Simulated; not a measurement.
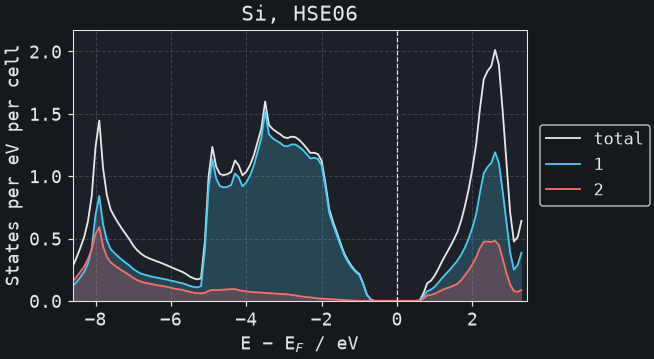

Density of states. Energies are counted from the Fermi level. The partial curves are projected on Löwdin-orthogonalised atomic shells.

Calculation on Si, space group Fd-3m (No. 227), 2 atoms in the cell.

Level of theory: DFT HSE06, scalar-relativistic, plane waves, PAW, no spin polarisation, 8×8×8 k mesh, 420 eV cutoff, Gaussian smearing of 0.02 eV.

Assign each number in the legend. The candidates: Si 3p, Si 3s.

Answer. 1 is Si 3p; 2 is Si 3s.

Is there a gap at the Fermi level, and how wide?

Answer. There is a gap; over the k points computed it is 1.21 eV.

Timing: the HSE06 single point behind this (2 atoms in its input) took 3.5 min of wall time on 2 threads of Arm Neoverse V2, with a peak memory of 1.3 GiB. The host was shared, and the program was a development build.
